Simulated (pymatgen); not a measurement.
# X-ray and neutron powder patterns of Fe₄CoB₂Si

Fe₄CoB₂Si, tetragonal, space group I4/mcm (No. 140), with a = 5.475 Å and c = 10.290 Å (computed by DFT). The two patterns below are simulations from the same structure, for X-rays of 1.39222 Å and neutrons of 1.5402 Å (without magnetic scattering). The axis Q = 4π sin θ/λ doesn’t depend on the wavelength, so lines of the same planes stand at the same place.

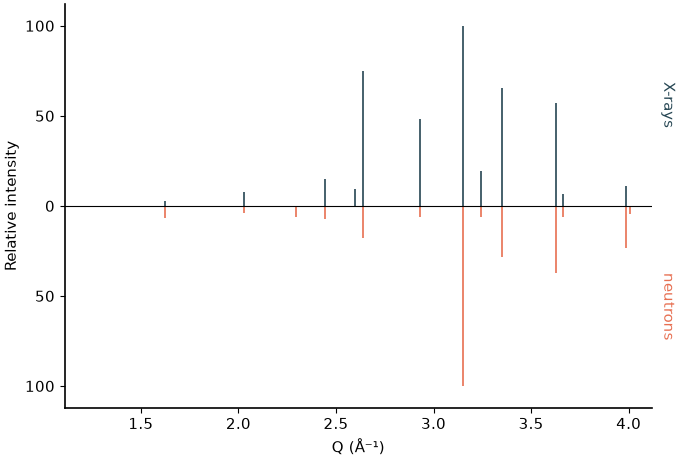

(213), at d = 1.993 Å, is the strongest line with both in the range shown. (211) goes from 75 % with X-rays to 18 % with neutrons. X-rays scatter from electrons, so Co with 27 of them outweighs B with 5, and the atoms' scattering falls off towards high Q. Neutrons scatter from nuclei, without such a fall-off, and with scattering lengths that have nothing to do with the number of electrons: 2.5 fm for Co, 9.4 fm for Fe, 4.1 fm for Si and 5.3 fm for B. Both patterns are scaled to their strongest line in the range shown; lines under about 2 % are missing.

Run times and hardware (pymatgen, Fe4CoSiB2), all on 1 thread of Arm Neoverse V1, shared host:

| run | wall time |
| --- | --- |
| X-ray powder pattern | 1.6 s |
| neutron powder pattern | 1.8 s |
